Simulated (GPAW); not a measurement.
# InTe: what the settings do to the optical spectrum

How far do the settings move the optical read-outs of InTe?

Method: DFT, PBE, plane-wave PAW (GPAW data sets), scalar-relativistic, RPA, optical limit, in GPAW 26.7.0.

## Step 1: The structure

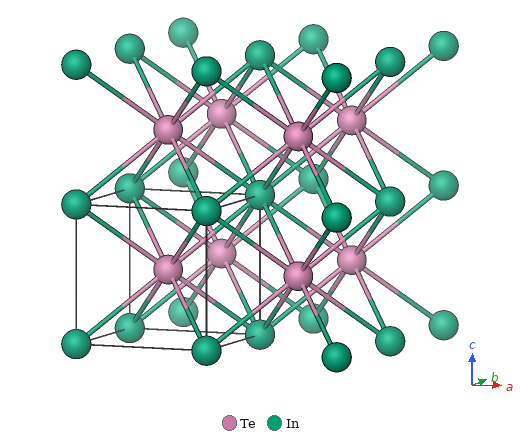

Start, viewed slightly off an axis; tellurium pink, indium teal. 2×2×2 cells are drawn. Some periodic images of atoms are drawn too.

As a file:

```xyz
2
Lattice="3.6100 0.0000 0.0000 0.0000 3.6100 0.0000 0.0000 0.0000 3.6100" Properties=species:S:1:pos:R:3 pbc="T T T"
Te    1.8050    1.8050    1.8050
In    0.0000    0.0000    0.0000
```

## Step 2: Bands for the response

The response needs many more empty bands than the density does.

This step: DFT, PBE, plane-wave PAW (GPAW data sets), scalar-relativistic, bands at fixed density (GPAW 26.7.0).

The input, nscf.py:

```python
from ase.dft.bandgap import bandgap
from gpaw import GPAW, FermiDirac

calc = GPAW('gs.gpw').fixed_density(kpts={'size': (12, 12, 12), 'gamma': True}, nbands=30, convergence={'bands': 24},
                                    occupations=FermiDirac(0.05), txt='nscf.txt')
print('gap (eV)', bandgap(calc, output=None)[0])
print('direct gap (eV)', bandgap(calc, direct=True, output=None)[0])
calc.write('full.gpw', mode='all')
```

On the command line:

```bash
> OMP_NUM_THREADS=1 python nscf.py
```

Numbers of over 12 decimals in the logs are rounded to 6 here.

Log:

```text
Diagonalizing LCAO Hamiltonian
Converting LCAO to pw mode
convergence criteria:
- Maximum integral of absolute [eigenst]ate change: 4e-08 eV^2 / valence electron
maximum number of iterations: 150

SCF iterations
|iter     |      energy | eigst |  dens |
|iter:   1||             | +2.92 |       |
|iter:   2||             | +1.13 |       |
|iter:   3||             | -0.49 |       |
[...]
|iter:   8||             | -6.17 |       |
|iter:   9||             | -7.02 |       |
|iter:  10||             | -7.83c|       |
SCF steps: 10
  __  _  _
 | _ |_)|_||  |
 |__||  | ||/\| - 26.7.0

Versions:
  Python: 3.12.14
  ASE:    3.29.0
  Numpy:  2.5.5
  Scipy:  1.18.1
  Libxc:  7.0.0

Input parameters:
  mode=PW(ecut=450.000000),
  convergence={'bands': 24},
  gpts=array([18, 18, 18]),
  kpts=MonkhorstPack(size=(12, 12, 12), gamma=True),
  maxiter=150,
  nbands=30,
  occupations=Occupations(name='fermi-dirac', width=0.05, fixmagmom=False),
  parallel={},
  xc=XC(name='PBE')

--- standard output ---
gap (eV) 0.0
direct gap (eV) 0.0
```

Elapsed: 44 s, on 1 thread of Arm Neoverse V1, shared host; peak memory 0.19 GiB.

## Step 3: Dielectric function, RPA

Local fields let the induced charge screen the field inside the cell, which as a rule lowers ε, most along directions where the density is uneven.

This step: DFT, PBE, plane-wave PAW (GPAW data sets), scalar-relativistic, RPA, optical limit (GPAW 26.7.0).

The input, df.py:

```python
from gpaw.response.df import DielectricFunction

df = DielectricFunction('full.gpw', frequencies={'type': 'nonlinear', 'domega0': 0.03, 'omega2': 8},
                        ecut=50,
                        eta=0.2,
                        nbands=24,
                        rate=0.03,
                        txt='df.txt')
for direction in ['x']:
    df.get_dielectric_function(xc='RPA', direction=direction, filename=f'df_{direction}.csv')
```

On the command line:

```bash
> OMP_NUM_THREADS=1 python df.py
```

Log:

```text
Using integrator: PointIntegrator
NonLinearFrequencyDescriptor(from 0.000 to 37.002 eV, 424 points)
Nonperiodic BCs:  [False False False]
Using integrator: PointIntegrator
NonLinearFrequencyDescriptor(from 0.000 to 37.002 eV, 424 points)
Nonperiodic BCs:  [False False False]
Using integrator: PointIntegrator

Calculating chi0 body with:
    Ground state adapter containing:
    Number of spins: 1
    Number of kpoints: 1728
    Number of irreducible kpoints: 84
    Number of completely occupied states: 7
    Number of partially occupied states: 13

[...]
Integral kind: spectral function wings

Calculating drude chi0 with:
    Number of frequency points:424
    Plasma frequency decay rate: 0.03 eV

    Ground state adapter containing:
    Number of spins: 1
    Number of kpoints: 1728
    Number of irreducible kpoints: 84
    Number of completely occupied states: 7
    Number of partially occupied states: 13

Symmetries of q_c:
    Direct symmetries (Uq -> q): 48
    Indirect symmetries (TUq -> q): 0
In total 48 allowed symmetries.

84 groups of equivalent kpoints. 95.138889% reduction.

Integral kind: intraband
Plasma frequency:
[[10.32-0.j  0.  -0.j  0.  +0.j]
 [ 0.  -0.j 10.32-0.j  0.  +0.j]
 [ 0.  +0.j  0.  +0.j 10.32-0.j]]
```

Wall time 11 s (1 thread); peak memory 0.24 GiB.

The Im ε, E ∥ x has structure finer than the step of the table below, so its rows give means over 1 eV, whole bins alone (the curve runs from 0.305 to 15.0 eV). Peaks (eV: height): 2.1: 25.8, 2.9: 20.0.

Sum at mesh points, not converged in k. Im ε, E ∥ x against photon energy; means over each step:

```
photon energy (eV)  Im ε, E ∥ x
                 1         20.8
                 2         22.5
                 3         17.6
                 4         11.9
                 5         7.19
                 6         4.54
                 7         3.18
                 8         1.95
                 9         1.25
                10         1.10
                11        0.611
                12        0.586
                13        0.588
                14        0.504
```

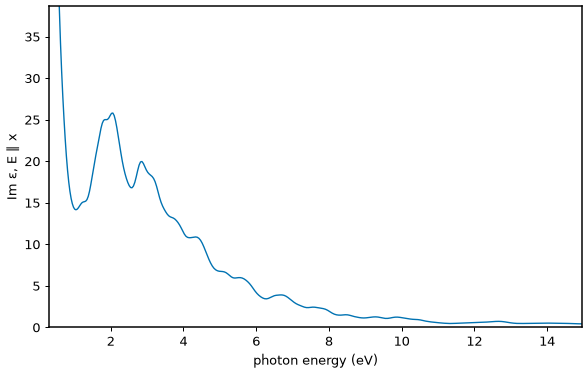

Im ε, E ∥ x, plotted against photon energy.

## Step 4: Broadening, 0.5 eV

Only the lines' width or shape changes, not the transitions.

df.py, as its differences from that of step 3:

```diff
@@ -4,3 +4,3 @@
                         ecut=50,
-                        eta=0.2,
+                        eta=0.5,
                         nbands=24,
```

On the command line:

```bash
> OMP_NUM_THREADS=1 python df.py
```

Log:

```text
Using integrator: PointIntegrator
NonLinearFrequencyDescriptor(from 0.000 to 37.002 eV, 424 points)
Nonperiodic BCs:  [False False False]
Using integrator: PointIntegrator
NonLinearFrequencyDescriptor(from 0.000 to 37.002 eV, 424 points)
Nonperiodic BCs:  [False False False]
Using integrator: PointIntegrator

Calculating chi0 body with:
    Ground state adapter containing:
    Number of spins: 1
    Number of kpoints: 1728
    Number of irreducible kpoints: 84
    Number of completely occupied states: 7
    Number of partially occupied states: 13

[...]
Integral kind: spectral function wings

Calculating drude chi0 with:
    Number of frequency points:424
    Plasma frequency decay rate: 0.03 eV

    Ground state adapter containing:
    Number of spins: 1
    Number of kpoints: 1728
    Number of irreducible kpoints: 84
    Number of completely occupied states: 7
    Number of partially occupied states: 13

Symmetries of q_c:
    Direct symmetries (Uq -> q): 48
    Indirect symmetries (TUq -> q): 0
In total 48 allowed symmetries.

84 groups of equivalent kpoints. 95.138889% reduction.

Integral kind: intraband
Plasma frequency:
[[10.32-0.j  0.  -0.j  0.  +0.j]
 [ 0.  -0.j 10.32-0.j  0.  +0.j]
 [ 0.  +0.j  0.  +0.j 10.32-0.j]]
```

Elapsed: 11 s, on 1 thread; peak memory 0.24 GiB.

The Im ε has structure finer than the step of the table below, so its rows give means over 1 eV, whole bins alone (the curve runs from 0.305 to 15.0 eV). Peaks (eV: height): base run 2.1: 25.8, 2.9: 20.0; broadening, 0.5 eV 2.0: 18.9.

The runs together. The Im ε by photon energy; means over each step:

```
photon energy (eV)  base run  broadening, 0.5 eV
                 1      20.8                20.2
                 2      22.5                17.9
                 3      17.6                15.6
                 4      11.9                11.2
                 5      7.19                7.28
                 6      4.54                4.74
                 7      3.18                3.26
                 8      1.95                2.12
                 9      1.25                1.44
                10      1.10                1.15
                11     0.611               0.768
                12     0.586               0.664
                13     0.588               0.623
                14     0.504               0.541
```

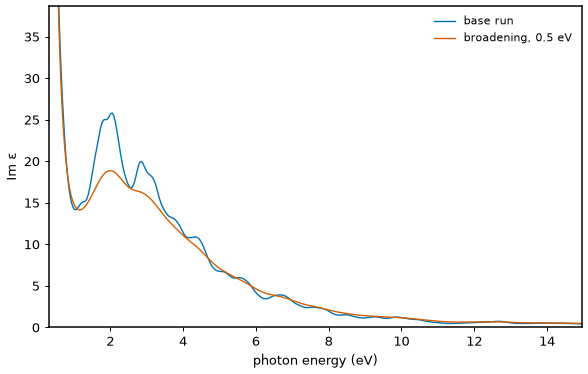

Im ε against photon energy.

## Step 5: Carrier damping, 0.4 eV

The Drude term's damping is changed.

df.py, as its differences from that of step 4:

```diff
@@ -4,5 +4,5 @@
                         ecut=50,
-                        eta=0.5,
+                        eta=0.2,
                         nbands=24,
-                        rate=0.03,
+                        rate=0.4,
                         txt='df.txt')
```

On the command line:

```bash
> OMP_NUM_THREADS=1 python df.py
```

Log:

```text
Using integrator: PointIntegrator
NonLinearFrequencyDescriptor(from 0.000 to 37.002 eV, 424 points)
Nonperiodic BCs:  [False False False]
Using integrator: PointIntegrator
NonLinearFrequencyDescriptor(from 0.000 to 37.002 eV, 424 points)
Nonperiodic BCs:  [False False False]
Using integrator: PointIntegrator

Calculating chi0 body with:
    Ground state adapter containing:
    Number of spins: 1
    Number of kpoints: 1728
    Number of irreducible kpoints: 84
    Number of completely occupied states: 7
    Number of partially occupied states: 13

[...]
Integral kind: spectral function wings

Calculating drude chi0 with:
    Number of frequency points:424
    Plasma frequency decay rate: 0.4 eV

    Ground state adapter containing:
    Number of spins: 1
    Number of kpoints: 1728
    Number of irreducible kpoints: 84
    Number of completely occupied states: 7
    Number of partially occupied states: 13

Symmetries of q_c:
    Direct symmetries (Uq -> q): 48
    Indirect symmetries (TUq -> q): 0
In total 48 allowed symmetries.

84 groups of equivalent kpoints. 95.138889% reduction.

Integral kind: intraband
Plasma frequency:
[[10.32-0.j  0.  -0.j  0.  +0.j]
 [ 0.  -0.j 10.32-0.j  0.  +0.j]
 [ 0.  +0.j  0.  +0.j 10.32-0.j]]
```

The job ended after 11 s (1 thread; peak memory 0.24 GiB).

The runs together. The Im ε by photon energy; read off at these points:

```
photon energy (eV)  base run  carrier damping, 0.4 eV
               1.0      14.3                        -
               2.0      25.6                     34.7
               2.9      19.7                     22.8
               3.0      18.8                     21.6
               4.0      11.4                     12.6
               5.0      6.76                     7.38
               6.0      4.21                     4.57
               7.0      3.17                     3.39
               8.0      1.97                     2.12
               9.0      1.15                     1.26
              10.0      1.18                     1.26
              11.0     0.574                    0.633
              12.0     0.583                    0.629
              13.0     0.557                    0.593
              14.0     0.522                    0.551
```

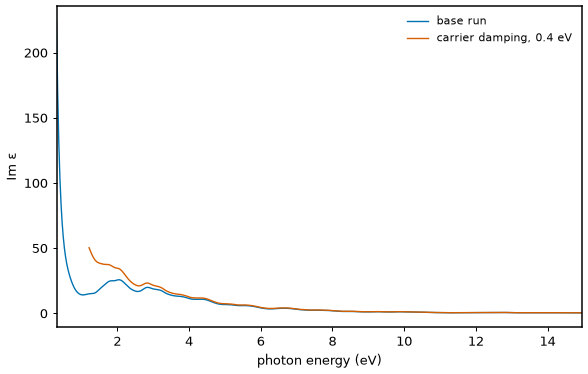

Im ε against photon energy.

The most distinct maxima of the Im ε (base run) lie at 2.06 and 2.86 eV, the highest at 2.06 eV. 

## Step 6: Coarser mesh, 8×8×8

A change of the response mesh tests the sum over the zone.

This step: DFT, PBE, plane-wave PAW (GPAW data sets), scalar-relativistic, bands at fixed density (GPAW 26.7.0).

nscf.py, as its differences from that of step 2:

```diff
@@ -3,3 +3,3 @@
 
-calc = GPAW('gs.gpw').fixed_density(kpts={'size': (12, 12, 12), 'gamma': True}, nbands=30, convergence={'bands': 24},
+calc = GPAW('gs.gpw').fixed_density(kpts={'size': (8, 8, 8), 'gamma': True}, nbands=30, convergence={'bands': 24},
                                     occupations=FermiDirac(0.05), txt='nscf.txt')
```

On the command line:

```bash
> OMP_NUM_THREADS=1 python nscf.py
```

Log:

```text
Diagonalizing LCAO Hamiltonian
Converting LCAO to pw mode
convergence criteria:
- Maximum integral of absolute [eigenst]ate change: 4e-08 eV^2 / valence electron
maximum number of iterations: 150

SCF iterations
|iter     |      energy | eigst |  dens |
|iter:   1||             | +2.93 |       |
|iter:   2||             | +1.11 |       |
|iter:   3||             | -0.52 |       |
[...]
|iter:   8||             | -5.82 |       |
|iter:   9||             | -6.63 |       |
|iter:  10||             | -7.46c|       |
SCF steps: 10
  __  _  _
 | _ |_)|_||  |
 |__||  | ||/\| - 26.7.0

Versions:
  Python: 3.12.14
  ASE:    3.29.0
  Numpy:  2.5.5
  Scipy:  1.18.1
  Libxc:  7.0.0

Input parameters:
  mode=PW(ecut=450.000000),
  convergence={'bands': 24},
  gpts=array([18, 18, 18]),
  kpts=MonkhorstPack(size=(8, 8, 8), gamma=True),
  maxiter=150,
  nbands=30,
  occupations=Occupations(name='fermi-dirac', width=0.05, fixmagmom=False),
  parallel={},
  xc=XC(name='PBE')

--- standard output ---
gap (eV) 0.0
direct gap (eV) 0.0
```

The job ended after 20 s (1 thread; peak memory 0.16 GiB).

## Step 7: Dielectric function on the coarser mesh, 8×8×8

This step: DFT, PBE, plane-wave PAW (GPAW data sets), scalar-relativistic, RPA, optical limit (GPAW 26.7.0).

df.py, as its differences from that of step 5:

```diff
@@ -6,3 +6,3 @@
                         nbands=24,
-                        rate=0.4,
+                        rate=0.03,
                         txt='df.txt')
```

On the command line:

```bash
> OMP_NUM_THREADS=1 python df.py
```

Log:

```text
Using integrator: PointIntegrator
NonLinearFrequencyDescriptor(from 0.000 to 36.748 eV, 423 points)
Nonperiodic BCs:  [False False False]
Using integrator: PointIntegrator
NonLinearFrequencyDescriptor(from 0.000 to 36.748 eV, 423 points)
Nonperiodic BCs:  [False False False]
Using integrator: PointIntegrator

Calculating chi0 body with:
    Ground state adapter containing:
    Number of spins: 1
    Number of kpoints: 512
    Number of irreducible kpoints: 35
    Number of completely occupied states: 7
    Number of partially occupied states: 13

[...]
Integral kind: spectral function wings

Calculating drude chi0 with:
    Number of frequency points:423
    Plasma frequency decay rate: 0.03 eV

    Ground state adapter containing:
    Number of spins: 1
    Number of kpoints: 512
    Number of irreducible kpoints: 35
    Number of completely occupied states: 7
    Number of partially occupied states: 13

Symmetries of q_c:
    Direct symmetries (Uq -> q): 48
    Indirect symmetries (TUq -> q): 0
In total 48 allowed symmetries.

35 groups of equivalent kpoints. 93.1640625% reduction.

Integral kind: intraband
Plasma frequency:
[[4.74+0.j 0.  +0.j 0.  +0.j]
 [0.  -0.j 4.74+0.j 0.  +0.j]
 [0.  +0.j 0.  +0.j 4.74+0.j]]
```

Elapsed: 6.1 s, on 1 thread; peak memory 0.23 GiB.

The sum runs over mesh points 0.22 Å⁻¹ apart with no interpolation, so peaks are partly noise of the mesh, and the Drude plasma energy, a sum over the Fermi surface, isn't converged.

The Im ε has structure finer than the step of the table below, so its rows give means over 1 eV, whole bins alone (the curve runs from 0.305 to 15.0 eV). Peaks (eV: height): base run 2.1: 25.8, 2.9: 20.0; dielectric function on the coarser mesh, 8×8×8 2.1: 39.7, 3.3: 21.9.

The runs together. Im ε against photon energy; means over each step:

```
photon energy (eV)  base run  dielectric function on the coarser mesh, 8×8×8
                 1      20.8                                            18.8
                 2      22.5                                            28.6
                 3      17.6                                            17.5
                 4      11.9                                            10.8
                 5      7.19                                            7.12
                 6      4.54                                            4.89
                 7      3.18                                            2.25
                 8      1.95                                            2.35
                 9      1.25                                            1.56
                10      1.10                                           0.796
                11     0.611                                           0.584
                12     0.586                                           0.629
                13     0.588                                           0.563
                14     0.504                                           0.580
```

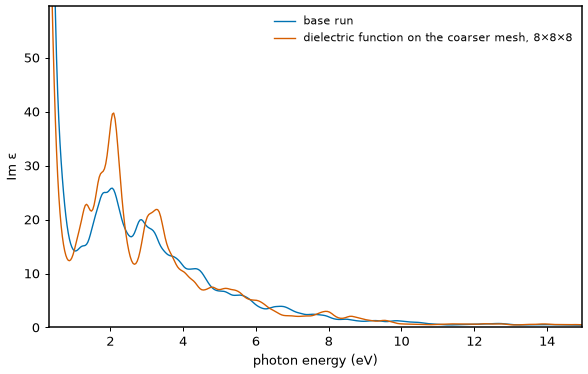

Im ε, plotted against photon energy.

## Step 8: What came out

In words: The carriers' damping of 0.03 eV is typed, not computed; it shapes the response at the lowest energies. Spin-orbit coupling is left out although heavy atoms are present. GPAW's carrier term has the form −ωp²/(ω + i·rate)², which damps like twice the rate and fails at low energy, so the curves leave the lowest energies out. In the base run the sum runs over mesh points 0.15 Å⁻¹ apart with no interpolation, so peaks are partly noise of the mesh, and the Drude plasma energy, a sum over the Fermi surface, isn't converged.

[Machine, clock and banner lines and Python warnings are left out of the logs.]

[Logs are printed without paths, hosts, clocks, repeated set-up lines and the standing remarks that a program may print on its own settings, such as how far it seeks lower states.]

[Hosts, paths, dates, database ids (printed as entryN), source tags and the programs' standing remarks are cut or masked in the printed files.]
